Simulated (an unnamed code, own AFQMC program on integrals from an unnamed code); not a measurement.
**FeN+ (triplet): quantum Monte Carlo beside coupled cluster, def2-TZVP**

Aim: compute FeN+ (triplet) with auxiliary-field quantum Monte Carlo on the same integrals as coupled cluster, and set the energies side by side.

The runs use the unnamed code, Gaussian basis, and an in-house AFQMC program on its integrals; all values are calculated; def2-TZVP, frozen cores.

Plan: PBE (unrestricted); r2SCAN (unrestricted); CCSD(T) on UHF; PBE0 (unrestricted); B3LYP (unrestricted); CCSDT(Q) on UHF; wB97M-V (unrestricted); B2PLYP (unrestricted); CCSD(T) on UHF; CCSD(T) on UHF; Phaseless AFQMC, CISD trial on UHF; Phaseless AFQMC, single-determinant trial on UHF; CCSD(T) on ROHF; CCSDT(Q) on ROHF; Free-projection AFQMC, CISD trial on ROHF.

4 further runs of the same task are left out: 4 that didn't finish.

## (1) What is computed

The geometry is a PBE0/def2-TZVP stationary point (not a proven minimum).

2 atoms, charge 1, spin multiplicity 3.

Atoms are counted from 1 here; the program's logs count them from 0.

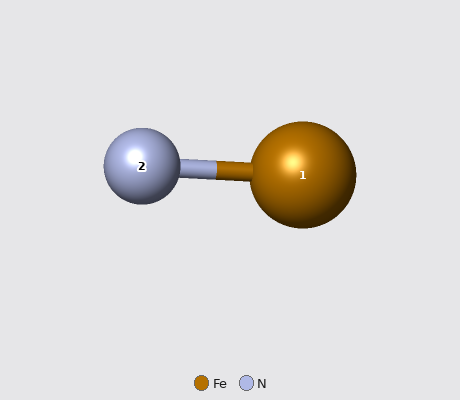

The geometry (iron orange, nitrogen light blue); atoms are numbered from 1 in the order of the file.

## (2) PBE (unrestricted)

in.yaml reads:

```yaml
crystal:
  periodic: [false, false, false]
  atoms:
    - {symbol: Fe, position_ang: [0.000000, 0.000000, 0.000000]}
    - {symbol: N, position_ang: [0.000000, 0.000000, 1.727600]}
basis:
  gaussian: {orbitals: def2-TZVP}
total_charge: 1
magnetization: {spin_polarized: true, initial_magnetization: 2}
hamiltonian: {xc: {name: PBE}}
output: {orbitals: {seedname: orbitals}}
```

The run is started by

```sh
> dft run in.yaml --threads 1 --pin off --events-out ev --progress --plain --max-ram 5632MiB --backend cpu
```

What it wrote:

```text
Functional definition: PBE
  name "PBE"
  cite "Perdew, Burke & Ernzerhof, Phys. Rev. Lett. 77, 3865 (1996) doi:10.1103/PhysRevLett.77.3865"
  parent pbe
  parameter kappa = 0.804
  parameter beta = 0.06672455060314922
  exchange = pbe_x(kappa = kappa, mu = beta*pi^2/3)
  correlation = pbe_c(beta = beta)
591 factors; their error is unknown
mean field evaluation 1: about -35784.5063 eV, gradient 1.8e2 eV
mean field evaluation 2: about -35221.7663 eV, gradient 3.9e2 eV
mean field evaluation 4: about -35665.8812 eV, gradient 2.1e2 eV
mean field evaluation 8: about -35853.0040 eV, gradient 4.4e1 eV
mean field evaluation 16: about -35858.6577 eV, gradient 6.5e-2 eV
mean field evaluation 32: about -35836.4919 eV, gradient 9.6e1 eV
mean field evaluation 64: about -35854.2198 eV, gradient 2.3e1 eV
mean field evaluation 96: about -35857.6893 eV, gradient 1.4e0 eV
mean field evaluation 128: about -35850.0890 eV, gradient 1.5e1 eV
mean field evaluation 160: about -35857.8360 eV, gradient 1.9e-1 eV
mean field evaluation 192: about -35856.4756 eV, gradient 1.1e0 eV
mean field evaluation 224: about -35853.4840 eV, gradient 6.2e0 eV
mean field evaluation 256: about -35858.0729 eV, gradient 1.5e0 eV
mean field -35858.64586086 eV, -1317.7809295233 hartree, gradient 3.7e-6 eV, S^2 2.876211; 15 other end points of the search recorded, 0 dependent functions left out
reference -35858.64589548 eV, -1317.7809307959 hartree; 17, 15 occupied and 59, 61 virtual orbitals, 591 factors
Total energy: -35858.64589548 eV, -1317.7809307959 hartree
```

It took 15 s on 1 thread of AMD EPYC 7R13 (Zen 3), shared host; peak memory 0.73 GiB.

From the report: ⟨S²⟩ of the determinant 2.876 (pure triplet: 2.00). The determinant is far from a pure spin state, so its energy mixes those of several spin states (harmless only where they are near-degenerate, as at dissociation).

## (3) r2SCAN (unrestricted)

in.yaml, as its differences from that of step 2:

```diff
@@ -9,3 +9,2 @@
 magnetization: {spin_polarized: true, initial_magnetization: 2}
-hamiltonian: {xc: {name: PBE}}
-output: {orbitals: {seedname: orbitals}}
+hamiltonian: {xc: {name: r2SCAN}}
```

The command is unchanged.

What it wrote, shortened:

```text
Functional definition: r2SCAN
  name "r2SCAN"
  cite "Furness, Kaplan, Ning, Perdew & Sun, J. Phys. Chem. Lett. 11, 8208 (2020) doi:10.1021/acs.jpclett.0c02405"
  cite "Furness, Kaplan, Ning, Perdew & Sun, J. Phys. Chem. Lett. 11, 9248 (2020) doi:10.1021/acs.jpclett.0c03077"
  parent r2scan
[...]
591 factors; their error is unknown
[...]
mean field -35865.25819182 eV, -1318.0239282044 hartree, gradient 3.0e-5 eV, S^2 3.295043; 16 other end points of the search recorded, 0 dependent functions left out
reference -35865.25820279 eV, -1318.0239286074 hartree; 17, 15 occupied and 59, 61 virtual orbitals, 591 factors
Total energy: -35865.25820279 eV, -1318.0239286074 hartree
```

Run time: 40 s. Hardware: 1 thread of AMD EPYC 7R13 (Zen 3), shared host; peak memory 0.73 GiB.

From the report: ⟨S²⟩ of the determinant 3.295 (pure triplet: 2.00). The determinant is far from a pure spin state, so its energy mixes those of several spin states (harmless only where they are near-degenerate, as at dissociation).

## (4) CCSD(T) on UHF

in.yaml, as its differences from that of step 3:

```diff
@@ -9,2 +9,2 @@
 magnetization: {spin_polarized: true, initial_magnetization: 2}
-hamiltonian: {xc: {name: r2SCAN}}
+correlation: {method: ccsd_t, electrons: outside_noble_gas, hamiltonian_folder: ham}
```

The run is started by

```sh
> dft run in.yaml --threads 1 --pin off --events-out ev --progress --plain --max-ram 16896MiB --backend cuda --devices 0, --max-vram 18GiB
```

What it wrote, shortened:

```text
Functional definition: HF
  name "HF"
  cite "Fock, Z. Phys. 61, 126 (1930) doi:10.1007/BF01340294"
  parent pbe
[...]
634 factors; integrals over basis functions are off by at most 1.2e-3 eV
[...]
mean field -35825.31278452 eV, -1316.5559615619 hartree, gradient 2.1e-6 eV, S^2 4.214671; 30 other end points of the search recorded, 0 dependent functions left out
determinant -35825.31278452 eV, -1316.5559615619 hartree, with singles and doubles -35833.58064710 eV, -1316.8597999076 hartree
determinant -35825.01136580 eV, -1316.5448846283 hartree, with singles and doubles -35832.96408443 eV, -1316.8371416475 hartree
determinant -35824.70298875 eV, -1316.5335519806 hartree, with singles and doubles -35832.81302170 eV, -1316.8315901943 hartree
determinant -35824.34987709 eV, -1316.5205753665 hartree, with singles and doubles -35832.81883687 eV, -1316.8318038980 hartree
[...]
determinant -35822.21620590 eV, -1316.4421643966 hartree, with singles and doubles -35830.87567874 eV, -1316.7603941537 hartree
determinant -35817.45274614 eV, -1316.2671104792 hartree, with singles and doubles -35831.78905938 eV, -1316.7939602734 hartree
10 core orbitals not correlated: weight in the atoms' cores, before any rotation towards them, 0.998 or more for the frozen orbitals, at most 0.001 for the correlated occupied ones
reference -35825.31278452 eV, -1316.5559615619 hartree; 7, 5 occupied and 59, 61 virtual orbitals, 634 factors
second order -7.27909803 eV of doubles, -0.00000000 eV of singles
cycle   1  -8.26404264 eV  change   -6.1e-1 eV  update   3.0e-2
[...]
cycle  19  -8.45560427 eV  change   -1.1e-5 eV  update   4.2e-6
perturbative correction -0.46048573 eV, -0.0169225383 hartree
WARN: the results are in doubt because among natural orbitals full CI differs from the method by -0.100 eV
Total energy: -35834.22887452 eV, -1316.8836218258 hartree
In doubt: among natural orbitals full CI differs from the method by -0.100 eV
```

It took 59 s on 1 × NVIDIA H100 80GB HBM3 with 1 thread of AMD EPYC 7R13 (Zen 3), shared host; peak host memory 0.85 GiB.

From the report: ⟨S²⟩ of the determinant 4.215 (pure triplet: 2.00); correlation -8.9161 eV; T1 0.077; largest double amplitude 0.05. The determinant is far from a pure spin state, so its energy mixes those of several spin states (harmless only where they are near-degenerate, as at dissociation). Mind the lines of doubt at the end of the log.

This run also writes the integrals to the folder ham.

## (5) PBE0 (unrestricted)

in.yaml, as its differences from that of step 4:

```diff
@@ -9,2 +9,3 @@
 magnetization: {spin_polarized: true, initial_magnetization: 2}
-correlation: {method: ccsd_t, electrons: outside_noble_gas, hamiltonian_folder: ham}
+hamiltonian: {xc: {name: PBE0}}
+output: {orbitals: {seedname: orbitals}}
```

The run is started by

```sh
> dft run in.yaml --threads 1 --pin off --events-out ev --progress --plain --max-ram 5632MiB --backend cpu
```

What it wrote, shortened:

```text
Functional definition: PBE0
  name "PBE0"
  cite "Adamo & Barone, J. Chem. Phys. 110, 6158 (1999) doi:10.1063/1.478522"
  cite "Perdew, Burke & Ernzerhof, Phys. Rev. Lett. 77, 3865 (1996) doi:10.1103/PhysRevLett.77.3865"
  parent pbe
[...]
686 factors; their error is unknown
[...]
mean field -35858.53352782 eV, -1317.7768013605 hartree, gradient 2.3e-5 eV, S^2 3.497747; 10 other end points of the search recorded, 0 dependent functions left out
reference -35858.53355371 eV, -1317.7768023119 hartree; 17, 15 occupied and 59, 61 virtual orbitals, 686 factors
Total energy: -35858.53355371 eV, -1317.7768023119 hartree
```

Wall time 18 s (1 thread of AMD EPYC 7R13 (Zen 3), shared host); peak memory 0.73 GiB.

From the report: ⟨S²⟩ of the determinant 3.498 (pure triplet: 2.00). The determinant is far from a pure spin state, so its energy mixes those of several spin states (harmless only where they are near-degenerate, as at dissociation).

## (6) B3LYP (unrestricted)

in.yaml, as its differences from that of step 5:

```diff
@@ -9,3 +9,2 @@
 magnetization: {spin_polarized: true, initial_magnetization: 2}
-hamiltonian: {xc: {name: PBE0}}
-output: {orbitals: {seedname: orbitals}}
+hamiltonian: {xc: {name: B3LYP}}
```

Same command.

What it wrote, shortened:

```text
Functional definition: B3LYP
  name "B3LYP"
  cite "Stephens, Devlin, Chabalowski & Frisch, J. Phys. Chem. 98, 11623 (1994) doi:10.1021/j100096a001"
  cite "Becke, Phys. Rev. A 38, 3098 (1988) doi:10.1103/PhysRevA.38.3098"
  cite "Lee, Yang & Parr, Phys. Rev. B 37, 785 (1988) doi:10.1103/PhysRevB.37.785"
  cite "Vosko, Wilk & Nusair, Can. J. Phys. 58, 1200 (1980) doi:10.1139/p80-159"
[...]
668 factors; their error is unknown
[...]
mean field -35867.22643920 eV, -1318.0962599614 hartree, gradient 3.3e-5 eV, S^2 3.376314; 16 other end points of the search recorded, 0 dependent functions left out
reference -35867.22662880 eV, -1318.0962669290 hartree; 17, 15 occupied and 59, 61 virtual orbitals, 668 factors
Total energy: -35867.22662880 eV, -1318.0962669290 hartree
```

It took 32 s on 1 thread of AMD EPYC 7R13 (Zen 3), shared host; peak memory 0.73 GiB.

From the report: ⟨S²⟩ of the determinant 3.376 (pure triplet: 2.00). The determinant is far from a pure spin state, so its energy mixes those of several spin states (harmless only where they are near-degenerate, as at dissociation).

## (7) CCSDT(Q) on UHF

in.yaml, as its differences from that of step 6:

```diff
@@ -9,2 +9,2 @@
 magnetization: {spin_polarized: true, initial_magnetization: 2}
-hamiltonian: {xc: {name: B3LYP}}
+correlation: {method: ccsdt_q, electrons: outside_noble_gas}
```

The run is started by

```sh
> dft run in.yaml --threads 1 --pin off --events-out ev --progress --plain --max-ram 16896MiB --backend cuda --devices 0, --max-vram 18GiB
```

What it wrote, shortened:

```text
Functional definition: HF
  name "HF"
  cite "Fock, Z. Phys. 61, 126 (1930) doi:10.1007/BF01340294"
  parent pbe
[...]
1090 factors; integrals over basis functions are off by at most 1.6e-7 eV
[...]
mean field -35825.31281126 eV, -1316.5559625446 hartree, gradient 9.0e-6 eV, S^2 4.214669; 30 other end points of the search recorded, 0 dependent functions left out
determinant -35825.31281126 eV, -1316.5559625446 hartree, with singles and doubles -35833.58182182 eV, -1316.8598430776 hartree
determinant -35825.01138463 eV, -1316.5448853203 hartree, with singles and doubles -35832.96407416 eV, -1316.8371412701 hartree
determinant -35824.70300430 eV, -1316.5335525523 hartree, with singles and doubles -35832.81425766 eV, -1316.8316356153 hartree
determinant -35824.34991805 eV, -1316.5205768717 hartree, with singles and doubles -35832.81875194 eV, -1316.8318007769 hartree
[...]
determinant -35822.54624960 eV, -1316.4542932788 hartree, with singles and doubles -35830.57555636 eV, -1316.7493648599 hartree
determinant -35822.21624435 eV, -1316.4421658096 hartree, with singles and doubles -35830.86234472 eV, -1316.7599041376 hartree
determinant -35817.45278206 eV, -1316.2671117992 hartree, with singles and doubles -35831.84655366 eV, -1316.7960731490 hartree
10 core orbitals not correlated: weight in the atoms' cores, before any rotation towards them, 0.998 or more for the frozen orbitals, at most 0.001 for the correlated occupied ones
reference -35825.31281126 eV, -1316.5559625446 hartree; 7, 5 occupied and 59, 61 virtual orbitals, 1090 factors
second order -7.27910841 eV of doubles, -0.00000000 eV of singles
cycle   1  -7.57289230 eV  change   -2.9e-1 eV  update   1.1e-1
[...]
cycle  58  -9.17880023 eV  change   -1.8e-7 eV  update   2.4e-7
perturbative correction -0.12594500 eV, -0.0046283934 hartree
Total energy: -35834.61755649 eV, -1316.8979056250 hartree
```

Run time: 85 s. Hardware: 1 × NVIDIA H100 80GB HBM3 with 1 thread of AMD EPYC 7R13 (Zen 3), shared host; peak host memory 0.88 GiB.

From the report: ⟨S²⟩ of the determinant 4.215 (pure triplet: 2.00); correlation -9.3047 eV; T1 0.106; largest double amplitude 0.12. The determinant is far from a pure spin state, so its energy mixes those of several spin states (harmless only where they are near-degenerate, as at dissociation).

## (8) wB97M-V (unrestricted)

in.yaml, as its differences from that of step 7:

```diff
@@ -9,2 +9,3 @@
 magnetization: {spin_polarized: true, initial_magnetization: 2}
-correlation: {method: ccsdt_q, electrons: outside_noble_gas}
+hamiltonian: {xc: {name: wB97M-V}}
+output: {orbitals: {seedname: orbitals}}
```

The run is started by

```sh
> dft run in.yaml --threads 1 --pin off --events-out ev --progress --plain --max-ram 5632MiB --backend cpu
```

What it wrote, shortened:

```text
Functional definition: wB97M-V
  name "wB97M-V"
  cite "Mardirossian & Head-Gordon, J. Chem. Phys. 144, 214110 (2016) doi:10.1063/1.4952647"
  cite "Becke, J. Chem. Phys. 107, 8554 (1997) doi:10.1063/1.475007"
  cite "Vydrov & Van Voorhis, J. Chem. Phys. 133, 244103 (2010) doi:10.1063/1.3521275"
  # Of w^i u^j: cxij and so on, Table III.
[...]
  gx(w, u) = 1 - cx + cx01*u + cx10*w
  gss(w, u) = css00 + css04*u^4 + css10*w + css20*w^2 + css43*w^4*u^3
  gos(w, u) = cos00 + cos10*w + (cos20 + cos21*u)*w^2 + (cos60 + cos61*u)*w^6
[...]
      + integral(e_c_pw_mod_opposite_spin*gos(b97_w_opposite, b97_u_opposite)) + vv10(b, c)
646 factors; their error is unknown
105 factors; integrals over basis functions are off by at most 7.0e-5 eV
[...]
mean field -35863.75243509 eV, -1317.9685926652 hartree, gradient 1.4e-5 eV, S^2 3.452075; 7 other end points of the search recorded, 0 dependent functions left out
reference -35863.75247162 eV, -1317.9685940074 hartree; 17, 15 occupied and 59, 61 virtual orbitals, 646 factors
Total energy: -35863.75247162 eV, -1317.9685940074 hartree
```

Wall time 42 s (1 thread of AMD EPYC 7R13 (Zen 3), shared host); peak memory 0.73 GiB.

From the report: ⟨S²⟩ of the determinant 3.452 (pure triplet: 2.00). The determinant is far from a pure spin state, so its energy mixes those of several spin states (harmless only where they are near-degenerate, as at dissociation).

## (9) B2PLYP (unrestricted)

in.yaml, as its differences from that of step 8:

```diff
@@ -9,3 +9,3 @@
 magnetization: {spin_polarized: true, initial_magnetization: 2}
-hamiltonian: {xc: {name: wB97M-V}}
-output: {orbitals: {seedname: orbitals}}
+hamiltonian: {xc: {name: B2PLYP}}
+correlation: {electrons: outside_noble_gas}
```

Launched as before.

What it wrote, shortened:

```text
Functional definition: B2PLYP
  name "B2PLYP"
  cite "Grimme, J. Chem. Phys. 124, 034108 (2006) doi:10.1063/1.2148954"
  cite "Becke, Phys. Rev. A 38, 3098 (1988) doi:10.1103/PhysRevA.38.3098"
  cite "Lee, Yang & Parr, Phys. Rev. B 37, 785 (1988) doi:10.1103/PhysRevB.37.785"
[...]
634 factors; integrals over basis functions are off by at most 1.2e-3 eV
[...]
mean field -35854.37884210 eV, -1317.6241194765 hartree, gradient 7.5e-6 eV, S^2 3.781446; 12 other end points of the search recorded, 0 dependent functions left out
10 core orbitals not correlated: weight in the atoms' cores, before any rotation towards them, 0.999 or more for the frozen orbitals, at most 0.001 for the correlated occupied ones
reference -35854.37896444 eV, -1317.6241239722 hartree; 7, 5 occupied and 59, 61 virtual orbitals, 634 factors
second order -10.60765964 eV of doubles, -0.00000000 eV of singles
Total energy: -35857.24303254 eV, -1317.7293765336 hartree
```

It took 25 s on 1 thread of AMD EPYC 7R13 (Zen 3), shared host; peak memory 0.73 GiB.

From the report: ⟨S²⟩ of the determinant 3.781 (pure triplet: 2.00). The determinant is far from a pure spin state, so its energy mixes those of several spin states (harmless only where they are near-degenerate, as at dissociation).

## (10) CCSD(T) on UHF

in.yaml reads:

```yaml
crystal:
  periodic: [false, false, false]
  atoms:
    - {symbol: Fe, position_ang: [0.000000, 0.000000, 0.000000]}
    - {symbol: N, position_ang: [0.000000, 0.000000, 1.727600]}
basis:
  gaussian: {orbitals: def2-TZVPP}
total_charge: 1
magnetization: {spin_polarized: true, initial_magnetization: 2}
correlation: {method: ccsd_t, electrons: outside_noble_gas}
```

The run is started by

```sh
> dft run in.yaml --threads 1 --pin off --events-out ev --progress --plain --max-ram 16896MiB --backend cuda --devices 0, --max-vram 18GiB
```

What it wrote, shortened:

```text
Functional definition: HF
  name "HF"
  cite "Fock, Z. Phys. 61, 126 (1930) doi:10.1007/BF01340294"
  parent pbe
[...]
653 factors; integrals over basis functions are off by at most 1.3e-3 eV
[...]
mean field -35825.37506747 eV, -1316.5582504180 hartree, gradient 1.8e-6 eV, S^2 4.215939; 30 other end points of the search recorded, 0 dependent functions left out
determinant -35825.37506747 eV, -1316.5582504180 hartree, with singles and doubles -35834.42070905 eV, -1316.8906716149 hartree
determinant -35825.06978698 eV, -1316.5470315671 hartree, with singles and doubles -35833.77653161 eV, -1316.8669985307 hartree
determinant -35824.75760408 eV, -1316.5355590572 hartree, with singles and doubles -35833.60594533 eV, -1316.8607296002 hartree
determinant -35824.44535924 eV, -1316.5240842710 hartree, with singles and doubles -35833.64722251 eV, -1316.8622465088 hartree
[...]
determinant -35822.62492462 eV, -1316.4571845324 hartree, with singles and doubles -35831.42721455 eV, -1316.7806627209 hartree
determinant -35822.27969041 eV, -1316.4444974093 hartree, with singles and doubles -35831.74430501 eV, -1316.7923155805 hartree
10 core orbitals not correlated: weight in the atoms' cores, before any rotation towards them, 0.998 or more for the frozen orbitals, at most 0.001 for the correlated occupied ones
reference -35825.37506747 eV, -1316.5582504180 hartree; 7, 5 occupied and 78, 80 virtual orbitals, 653 factors
second order -8.07964479 eV of doubles, -0.00000000 eV of singles
cycle   1  -9.00517560 eV  change    -1.0e0 eV  update   3.2e-2
[...]
cycle  19  -9.21135126 eV  change   -1.4e-5 eV  update   5.2e-6
perturbative correction -0.52243558 eV, -0.0191991534 hartree
WARN: the results are in doubt because among natural orbitals full CI differs from the method by -0.099 eV
Total energy: -35835.10885430 eV, -1316.9159604864 hartree
In doubt: among natural orbitals full CI differs from the method by -0.099 eV
```

It took 46 s on 1 × NVIDIA H100 80GB HBM3 with 1 thread of AMD EPYC 7R13 (Zen 3), shared host; peak host memory 0.85 GiB.

From the report: ⟨S²⟩ of the determinant 4.216 (pure triplet: 2.00); correlation -9.7338 eV; T1 0.077; largest double amplitude 0.06. The determinant is far from a pure spin state, so its energy mixes those of several spin states (harmless only where they are near-degenerate, as at dissociation). The program marks this result as in doubt; its last lines say why.

## (11) CCSD(T) on UHF

in.yaml, as its differences from that of step 10:

```diff
@@ -6,3 +6,3 @@
 basis:
-  gaussian: {orbitals: def2-TZVPP}
+  gaussian: {orbitals: "def2-QZVPP.json"}
 total_charge: 1
```

Launched as before.

What it wrote, shortened:

```text
Functional definition: HF
  name "HF"
  cite "Fock, Z. Phys. 61, 126 (1930) doi:10.1007/BF01340294"
  parent pbe
[...]
1051 factors; integrals over basis functions are off by at most 1.1e-3 eV
[...]
mean field -35826.14910348 eV, -1316.5866957169 hartree, gradient 1.5e-6 eV, S^2 4.187690; 28 other end points of the search recorded, 0 dependent functions left out
determinant -35826.14910348 eV, -1316.5866957169 hartree, with singles and doubles -35835.79935655 eV, -1316.9413359761 hartree
determinant -35825.52705285 eV, -1316.5638357778 hartree, with singles and doubles -35834.96609021 eV, -1316.9107140028 hartree
determinant -35825.23959571 eV, -1316.5532719228 hartree, with singles and doubles -35835.03012874 eV, -1316.9130673755 hartree
determinant -35825.23249376 eV, -1316.5530109310 hartree, with singles and doubles -35835.02050752 eV, -1316.9127138022 hartree
[...]
determinant -35823.05357468 eV, -1316.4729371318 hartree, with singles and doubles -35833.07423772 eV, -1316.8411897063 hartree
determinant -35818.29170664 eV, -1316.2979417090 hartree, with singles and doubles -35834.90437451 eV, -1316.9084459926 hartree
10 core orbitals not correlated: weight in the atoms' cores, before any rotation towards them, 0.998 or more for the frozen orbitals, at most 0.001 for the correlated occupied ones
reference -35826.14910348 eV, -1316.5866957169 hartree; 7, 5 occupied and 140, 142 virtual orbitals, 1051 factors
second order -8.70270622 eV of doubles, -0.00000000 eV of singles
cycle   1  -9.53903390 eV  change    -1.2e0 eV  update   3.2e-2
[...]
cycle  19  -9.74666075 eV  change   -8.2e-6 eV  update   2.9e-6
perturbative correction -0.57884494 eV, -0.0212721590 hartree
WARN: the results are in doubt because among natural orbitals full CI differs from the method by -0.097 eV
Total energy: -35836.47460917 eV, -1316.9661510521 hartree
In doubt: among natural orbitals full CI differs from the method by -0.097 eV
```

Run time: 42 s. Hardware: 1 × NVIDIA H100 80GB HBM3 with 1 thread of AMD EPYC 7R13 (Zen 3), shared host; peak host memory 0.95 GiB.

From the report: ⟨S²⟩ of the determinant 4.188 (pure triplet: 2.00); correlation -10.3255 eV; T1 0.076; largest double amplitude 0.05. The determinant is far from a pure spin state, so its energy mixes those of several spin states (harmless only where they are near-degenerate, as at dissociation). The program marks this result as in doubt; its last lines say why.

(Part 1 of 2 ends here.)
